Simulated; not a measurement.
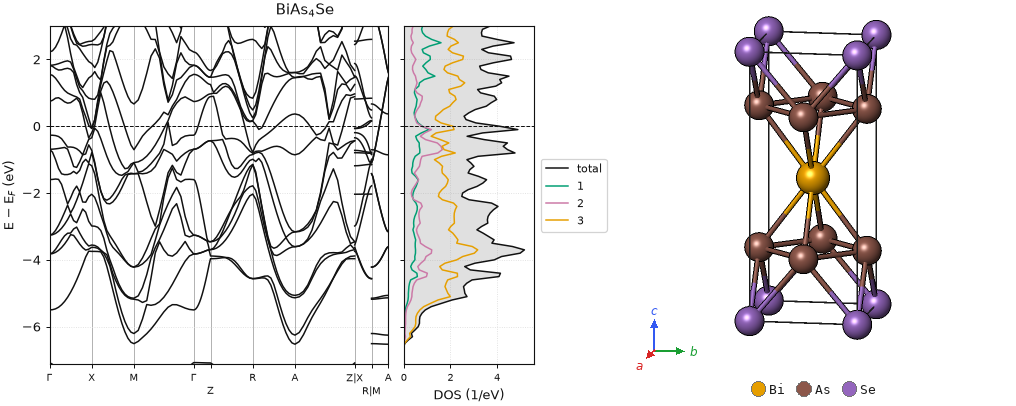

Band structure and density of states, beside the structure. Energies are counted from the Fermi level. The partial curves are projected on Löwdin-orthogonalised atomic shells.

System: BiAs₄Se, space group P4/mmm (No. 123), 6 atoms in the cell.

Computed with an electronic-structure code: DFT PBE, scalar-relativistic, plane waves, PAW, no spin polarisation, 10×10×4 k mesh, 420 eV cutoff, Gaussian smearing of 0.1 eV.

The numbered curves are projections. Which is which? The candidates: As 4p, Bi 6p, Se 4p.

1 is Bi 6p; 2 is Se 4p; 3 is As 4p.

Metal, semiconductor or insulator?

A metal: bands cross the Fermi level along this path.

The structure is an invented one, so it need not be a known or stable phase. Spin-orbit coupling is left out, which matters for Bi.

The PBE single point behind this (6 atoms in its input) took 3.6 min of wall time on one thread of Intel Xeon at 2.5 GHz (Skylake/Cascade Lake), with a peak memory of 0.96 GiB. The host was shared, so the time is rough. The program was a development build.
